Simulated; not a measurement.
**H3 (doublet): correlated methods under varied settings at distance H1–H2 along a hydrogen transfer = 1.028 Å**

Aim: run H3 (doublet) at one geometry under a spread of methods and options, and see what each costs and gives.

Computed with an electronic-structure code, Gaussian basis. Level: the settings change from run to run.

4 further runs of the same task are left out: 4 that didn't finish.

### 1 The geometry

The geometry derives from fragments relaxed apart (PBE0/def2-TZVP) and kept rigid, so it is no stationary point. A hydrogen atom is moved between rigid fragments.

3 atoms, charge 0, spin multiplicity 2.

Atoms are counted from 1 here; the program's logs count them from 0.

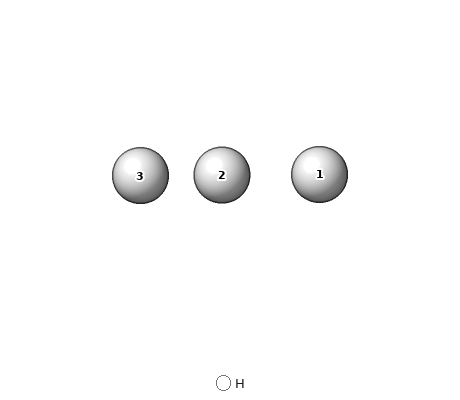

The structure; hydrogen white; atoms are numbered from 1 in the order of the file.

### 2 CCSDT/def2-SVP

in.yaml reads:

```yaml
crystal:
  periodic: [false, false, false]
  atoms:
    - {symbol: H, position_ang: [0.000000, 0.000000, -0.971333]}
    - {symbol: H, position_ang: [0.000000, 0.000000, 0.056667]}
    - {symbol: H, position_ang: [0.000000, 0.000000, 0.914667]}
basis:
  gaussian: {orbitals: def2-SVP}
magnetization: {spin_polarized: true, initial_magnetization: 1}
hamiltonian: {xc: {name: r2SCAN}, pseudopotentials: {relativity: scalar}}
correlation: {method: ccsdt, electrons: outside_noble_gas}
```

Launch:

```bash
$ dft run in.yaml --threads 1 --pin off --events-out ev --progress --plain --max-ram 2393MiB
```

The program printed:

```text
Functional definition: r2SCAN
  name "r2SCAN"
  cite "Furness, Kaplan, Ning, Perdew & Sun, J. Phys. Chem. Lett. 11, 8208 (2020) doi:10.1021/acs.jpclett.0c02405"
  cite "Furness, Kaplan, Ning, Perdew & Sun, J. Phys. Chem. Lett. 11, 9248 (2020) doi:10.1021/acs.jpclett.0c03077"
  parent r2scan
  parameter k0 = 0.174
  parameter k1 = 0.065
  parameter a1 = 4.9479
  exchange = r2scan_x(k0 = k0, k1 = k1, a1 = a1)
  correlation = r2scan_c
200 factors; integrals over basis functions are off by at most 1.2e-7 eV
mean field evaluation 1: about -45.0247 eV, gradient 4.7e0 eV
mean field evaluation 2: about -45.0234 eV, gradient 4.7e0 eV
mean field evaluation 4: about -45.2491 eV, gradient 4.3e-1 eV
mean field evaluation 8: about -45.2511 eV, gradient 3.1e-3 eV
mean field -45.25105934 eV, -1.6629457586 hartree, gradient 5.1e-6 eV, S^2 0.760787; 0 other end points of the search recorded, 0 dependent functions left out
reference -43.53920395 eV, -1.6000362333 hartree; 2, 1 occupied and 13, 14 virtual orbitals, 200 factors
second order -0.93292879 eV of doubles, -0.04297141 eV of singles
cycle   1  -1.16394269 eV  change   -1.9e-1 eV  update   3.2e-2
cycle   2  -1.25939405 eV  change   -9.5e-2 eV  update   1.5e-2
cycle   3  -1.26712520 eV  change   -7.7e-3 eV  update   4.9e-3
cycle   4  -1.26852548 eV  change   -1.4e-3 eV  update   1.2e-3
cycle   5  -1.26837263 eV  change    1.5e-4 eV  update   4.2e-4
cycle   6  -1.26846846 eV  change   -9.6e-5 eV  update   1.6e-4
cycle   7  -1.26851061 eV  change   -4.2e-5 eV  update   6.1e-5
cycle   8  -1.26849816 eV  change    1.2e-5 eV  update   1.4e-5
cycle   9  -1.26849943 eV  change   -1.3e-6 eV  update   5.0e-6
cycle  10  -1.26849943 eV  change   -3.6e-9 eV  update   1.3e-6
cycle  11  -1.26849971 eV  change   -2.8e-7 eV  update   2.7e-7
Total energy: -44.80770366 eV, -1.6466527378 hartree
Relativity: scalar
```

Wall time 0.97 s (1 thread of Arm Neoverse V1, shared host).

From the report: ⟨S²⟩ of the determinant 0.761 (pure doublet: 0.75); correlation -1.2685 eV; T1 0.010; largest double amplitude 0.07. The orbitals are Kohn-Sham ones, so correlation energy and T1 don't compare with those on Hartree-Fock orbitals.

### 3 MRCISD+Q(3,4)/def2-SVP

in.yaml reads:

```yaml
crystal:
  periodic: [false, false, false]
  atoms:
    - {symbol: H, position_ang: [0.000000, 0.000000, -0.971333]}
    - {symbol: H, position_ang: [0.000000, 0.000000, 0.056667]}
    - {symbol: H, position_ang: [0.000000, 0.000000, 0.914667]}
basis:
  gaussian: {orbitals: def2-SVP}
magnetization: {spin_polarized: false, initial_magnetization: 1}
correlation: {method: fic_mrcisd_q, electrons: all, active_space: {window: {electrons: 3, orbitals: 4}, states: [{multiplicity: 2, weights: [0.5, 1, 1, 0.5]}]}}
```

Same command.

The program printed:

```text
Functional definition: HF
  name "HF"
  cite "Fock, Z. Phys. 61, 126 (1930) doi:10.1007/BF01340294"
  parent pbe
  exchange = exact_x
  correlation = 0
200 factors; integrals over basis functions are off by at most 1.2e-7 eV
mean field evaluation 1: about -43.1301 eV, gradient 5.2e0 eV
mean field evaluation 2: about -43.1296 eV, gradient 5.2e0 eV
mean field evaluation 4: about -43.3645 eV, gradient 7.1e-1 eV
mean field evaluation 8: about -43.3886 eV, gradient 1.5e-4 eV
mean field -43.38864004 eV, -1.5945031115 hartree, gradient 6.7e-7 eV, S^2 0.750000; 0 other end points of the search recorded, 0 dependent functions left out
reference -43.38864004 eV, -1.5945031115 hartree; 2, 1 occupied and 13, 14 virtual orbitals, 200 factors
state -43.72508707 eV, -1.6068673119 hartree
state -36.80225765 eV, -1.3524580232 hartree
state -34.04186390 eV, -1.2510154240 hartree
state -27.87226580 eV, -1.0242868755 hartree
contracted CI cycle   1: correlation 0.00000000 eV, 0.0000000000 hartree, residual 8.42e0 eV
contracted CI cycle   2: correlation -1.02149795 eV, -0.0375393573 hartree, residual 1.54e0 eV
contracted CI cycle   3: correlation -1.05544450 eV, -0.0387868698 hartree, residual 2.75e-1 eV
contracted CI cycle   4: correlation -1.05630704 eV, -0.0388185678 hartree, residual 4.73e-2 eV
contracted CI cycle   5: correlation -1.05633293 eV, -0.0388195192 hartree, residual 9.03e-3 eV
contracted CI cycle   6: correlation -1.05633385 eV, -0.0388195531 hartree, residual 1.61e-3 eV
contracted CI cycle   7: correlation -1.05633388 eV, -0.0388195541 hartree, residual 2.46e-4 eV
state -43.72508707 eV, -1.6068673119 hartree; corrected -44.80361356 eV, -1.6465024292 hartree
contracted CI cycle   1: correlation 0.00000000 eV, 0.0000000000 hartree, residual 7.28e0 eV
contracted CI cycle   2: correlation -0.94828945 eV, -0.0348489944 hartree, residual 1.48e0 eV
contracted CI cycle   3: correlation -0.98866538 eV, -0.0363327827 hartree, residual 3.29e-1 eV
contracted CI cycle   4: correlation -0.99029529 eV, -0.0363926807 hartree, residual 7.04e-2 eV
contracted CI cycle   5: correlation -0.99037202 eV, -0.0363955004 hartree, residual 1.61e-2 eV
contracted CI cycle   6: correlation -0.99037581 eV, -0.0363956397 hartree, residual 3.39e-3 eV
contracted CI cycle   7: correlation -0.99037597 eV, -0.0363956457 hartree, residual 6.68e-4 eV
contracted CI cycle   8: correlation -0.99037598 eV, -0.0363956459 hartree, residual 1.37e-4 eV
state -36.80225765 eV, -1.3524580232 hartree; corrected -37.82426780 eV, -1.3900162034 hartree
contracted CI cycle   1: correlation 0.00000000 eV, 0.0000000000 hartree, residual 7.28e0 eV
contracted CI cycle   2: correlation -0.77778419 eV, -0.0285830419 hartree, residual 1.36e0 eV
contracted CI cycle   3: correlation -0.81527262 eV, -0.0299607161 hartree, residual 3.92e-1 eV
contracted CI cycle   4: correlation -0.81810815 eV, -0.0300649201 hartree, residual 1.12e-1 eV
contracted CI cycle   5: correlation -0.81832500 eV, -0.0300728889 hartree, residual 2.76e-2 eV
contracted CI cycle   6: correlation -0.81833698 eV, -0.0300733294 hartree, residual 6.54e-3 eV
contracted CI cycle   7: correlation -0.81833761 eV, -0.0300733524 hartree, residual 1.40e-3 eV
contracted CI cycle   8: correlation -0.81833763 eV, -0.0300733534 hartree, residual 2.70e-4 eV
state -34.04186390 eV, -1.2510154240 hartree; corrected -34.88099530 eV, -1.2818529340 hartree
contracted CI cycle   1: correlation 0.00000000 eV, 0.0000000000 hartree, residual 6.01e0 eV
contracted CI cycle   2: correlation -0.73923271 eV, -0.0271663009 hartree, residual 1.58e0 eV
contracted CI cycle   3: correlation -0.80522516 eV, -0.0295914788 hartree, residual 5.30e-1 eV
contracted CI cycle   4: correlation -0.81328932 eV, -0.0298878311 hartree, residual 2.15e-1 eV
contracted CI cycle   5: correlation -0.81541336 eV, -0.0299658885 hartree, residual 1.61e-1 eV
contracted CI cycle   6: correlation -0.81667959 eV, -0.0300124212 hartree, residual 1.02e-1 eV
contracted CI cycle   7: correlation -0.81687939 eV, -0.0300197639 hartree, residual 2.76e-2 eV
contracted CI cycle   8: correlation -0.81689139 eV, -0.0300202050 hartree, residual 6.55e-3 eV
contracted CI cycle   9: correlation -0.81689208 eV, -0.0300202303 hartree, residual 1.57e-3 eV
contracted CI cycle  10: correlation -0.81689212 eV, -0.0300202319 hartree, residual 3.91e-4 eV
state -27.87226580 eV, -1.0242868755 hartree; corrected -28.72443550 eV, -1.0556035344 hartree
Total energy: -36.48976254 eV, -1.3409740397 hartree
```

It took 0.24 s on 1 thread of Arm Neoverse V1, shared host.

From the report: 24 determinants; active occupations (of the averaged states) 1.49, 0.98, 0.49, 0.04.

### 4 CCSDT(Q)/B on ROHF/cc-pVTZ-DK

in.yaml reads:

```yaml
crystal:
  periodic: [false, false, false]
  atoms:
    - {symbol: H, position_ang: [0.000000, 0.000000, -0.971333]}
    - {symbol: H, position_ang: [0.000000, 0.000000, 0.056667]}
    - {symbol: H, position_ang: [0.000000, 0.000000, 0.914667]}
basis:
  gaussian: {orbitals: cc-pVTZ-DK}
magnetization: {spin_polarized: false, initial_magnetization: 1}
correlation: {method: ccsdt_q_b, electrons: outside_noble_gas}
scf: {lower_state_search: full}
output: {forces: true}
```

The command is unchanged.

The program printed:

```text
Functional definition: HF
  name "HF"
  cite "Fock, Z. Phys. 61, 126 (1930) doi:10.1007/BF01340294"
  parent pbe
  exchange = exact_x
  correlation = 0
412 factors; integrals over basis functions are off by at most 2.6e-7 eV
mean field evaluation 1: about -43.2018 eV, gradient 5.3e0 eV
mean field evaluation 2: about -43.2007 eV, gradient 5.3e0 eV
mean field evaluation 4: about -43.4600 eV, gradient 7.5e-1 eV
mean field evaluation 8: about -43.4858 eV, gradient 2.1e-4 eV
mean field evaluation 16: about -43.4791 eV, gradient 4.1e-1 eV
mean field -43.48579540 eV, -1.5980735050 hartree, gradient 8.2e-7 eV, S^2 0.750000; 1 other end points of the search recorded, 0 dependent functions left out
mean field evaluation 32: about -43.2674 eV, gradient 5.6e0 eV
reference -43.48579540 eV, -1.5980735050 hartree; 2, 1 occupied and 40, 41 virtual orbitals, 412 factors
second order -1.15495534 eV of doubles, -0.10205356 eV of singles
cycle   1  -1.46406114 eV  change   -2.0e-1 eV  update   4.0e-2
cycle   2  -1.59500624 eV  change   -1.3e-1 eV  update   2.0e-2
cycle   3  -1.60031419 eV  change   -5.3e-3 eV  update   8.1e-3
cycle   4  -1.60514365 eV  change   -4.8e-3 eV  update   3.1e-3
cycle   5  -1.60485180 eV  change    2.9e-4 eV  update   7.9e-4
cycle   6  -1.60478690 eV  change    6.5e-5 eV  update   1.7e-4
cycle   7  -1.60489643 eV  change   -1.1e-4 eV  update   6.0e-5
cycle   8  -1.60489159 eV  change    4.8e-6 eV  update   2.0e-5
cycle   9  -1.60488187 eV  change    9.7e-6 eV  update   4.5e-6
cycle  10  -1.60488485 eV  change   -3.0e-6 eV  update   1.3e-6
cycle  11  -1.60488501 eV  change   -1.5e-7 eV  update   4.4e-7
cycle  12  -1.60488492 eV  change    9.2e-8 eV  update   1.3e-7
perturbative correction 0.00000000 eV, 0.0000000000 hartree
the calculation of the forces begins
Total energy: -45.09068031 eV, -1.6570519378 hartree
Relativity: scalar
Atom 0 at     0.000000     0.000000    -0.971333 Å, force    -0.000000    -0.000000    -0.251522 eV/Å
Atom 1 at     0.000000     0.000000     0.056667 Å, force    -0.000000    -0.000000     0.434930 eV/Å
Atom 2 at     0.000000     0.000000     0.914667 Å, force     0.000000     0.000000    -0.183408 eV/Å
Dipole moment:    -0.000000     0.000000     0.021363 e Å
```

It took 14 s on 1 thread of Arm Neoverse V1, shared host; peak memory 0.32 GiB.

From the report: correlation -1.6049 eV; T1 0.042; largest double amplitude 0.06.

### 5 CCSDTQ on ROHF/6-31++G**

in.yaml reads:

```yaml
crystal:
  periodic: [false, false, false]
  atoms:
    - {symbol: H, position_ang: [0.000000, 0.000000, -0.971333]}
    - {symbol: H, position_ang: [0.000000, 0.000000, 0.056667]}
    - {symbol: H, position_ang: [0.000000, 0.000000, 0.914667]}
basis:
  gaussian: {orbitals: "6-31++G**"}
magnetization: {spin_polarized: false, initial_magnetization: 1}
correlation: {method: ccsdtq, electrons: all, diis_vectors: 12}
accuracy: high
output: {forces: true}
```

The command is unchanged.

The program printed:

```text
Functional definition: HF
  name "HF"
  cite "Fock, Z. Phys. 61, 126 (1930) doi:10.1007/BF01340294"
  parent pbe
  exchange = exact_x
  correlation = 0
273 factors; integrals over basis functions are off by at most 7.0e-9 eV
mean field evaluation 1: about -43.1158 eV, gradient 5.3e0 eV
mean field evaluation 2: about -43.1149 eV, gradient 5.3e0 eV
mean field evaluation 4: about -43.3878 eV, gradient 7.4e-1 eV
mean field evaluation 8: about -43.4126 eV, gradient 6.2e-5 eV
mean field evaluation 16: about -43.4140 eV, gradient 7.5e-2 eV
mean field -43.41260019 eV, -1.5953836308 hartree, gradient 2.2e-8 eV, S^2 0.750000; 0 other end points of the search recorded, 0 dependent functions left out
reference -43.41260019 eV, -1.5953836308 hartree; 2, 1 occupied and 16, 17 virtual orbitals, 273 factors
second order -0.93249724 eV of doubles, -0.10053233 eV of singles
cycle   1  -1.22800336 eV  change   -1.9e-1 eV  update   3.8e-2
cycle   2  -1.34082973 eV  change   -1.1e-1 eV  update   1.9e-2
cycle   3  -1.34784636 eV  change   -7.0e-3 eV  update   7.4e-3
cycle   4  -1.35117547 eV  change   -3.3e-3 eV  update   2.1e-3
cycle   5  -1.35073893 eV  change    4.4e-4 eV  update   6.1e-4
cycle   6  -1.35079340 eV  change   -5.4e-5 eV  update   1.6e-4
cycle   7  -1.35085063 eV  change   -5.7e-5 eV  update   5.4e-5
cycle   8  -1.35082402 eV  change    2.7e-5 eV  update   1.3e-5
cycle   9  -1.35082443 eV  change   -4.1e-7 eV  update   3.6e-6
cycle  10  -1.35082631 eV  change   -1.9e-6 eV  update   1.2e-6
cycle  11  -1.35082612 eV  change    1.9e-7 eV  update   3.8e-7
cycle  12  -1.35082614 eV  change   -2.1e-8 eV  update   1.0e-7
cycle  13  -1.35082616 eV  change   -2.2e-8 eV  update   2.2e-8
cycle  14  -1.35082619 eV  change   -2.4e-8 eV  update   1.1e-8
cycle  15  -1.35082619 eV  change  -9.6e-10 eV  update   7.6e-9
cycle  16  -1.35082619 eV  change   -1.7e-9 eV  update   3.0e-9
cycle  17  -1.35082619 eV  change   1.2e-10 eV  update  8.1e-10
cycle  18  -1.35082619 eV  change  -3.0e-10 eV  update  2.6e-10
cycle  19  -1.35082619 eV  change  -2.9e-10 eV  update  1.1e-10
cycle  20  -1.35082619 eV  change  -1.0e-10 eV  update  3.2e-11
the calculation of the forces begins
Total energy: -44.76342638 eV, -1.6450255777 hartree
Atom 0 at     0.000000     0.000000    -0.971333 Å, force     0.000000    -0.000000    -0.247211 eV/Å
Atom 1 at     0.000000     0.000000     0.056667 Å, force    -0.000000     0.000000     0.584667 eV/Å
Atom 2 at     0.000000     0.000000     0.914667 Å, force    -0.000000    -0.000000    -0.337456 eV/Å
Dipole moment:     0.000000     0.000000     0.026197 e Å
```

It took 34 s on 1 thread of Arm Neoverse V1, shared host.

From the report: correlation -1.3508 eV; T1 0.041; largest double amplitude 0.07.

### 6 All runs side by side

```tsv
level	correlated	functions	energy (eV)	time
CCSDT/def2-SVP (on r2SCAN orbitals, relativity set)	outside noble gas	15	-44.8077	0.97 s
MRCISD+Q(3,4)/def2-SVP (mean of several states)	all	15	-36.4898	0.24 s
CCSDT(Q)/B on ROHF/cc-pVTZ-DK	outside noble gas	42	-45.0907	14 s
CCSDTQ on ROHF/6-31++G**	all	18	-44.7634	34 s
```

### 7 Results

| quantity | value |
| --- | --- |
| runs | 4 |
| quickest | MRCISD+Q(3,4)/def2-SVP (mean of several states), 0.24 s |
| slowest | CCSDTQ on ROHF/6-31++G**, 34 s |

**Reading.** Total energies in different bases, with other cores or another treatment of relativity can't be set against each other. CCSDTQ on ROHF/6-31++G** took 140 times as long as MRCISD+Q(3,4)/def2-SVP (mean of several states); the jobs differ in more than the method.
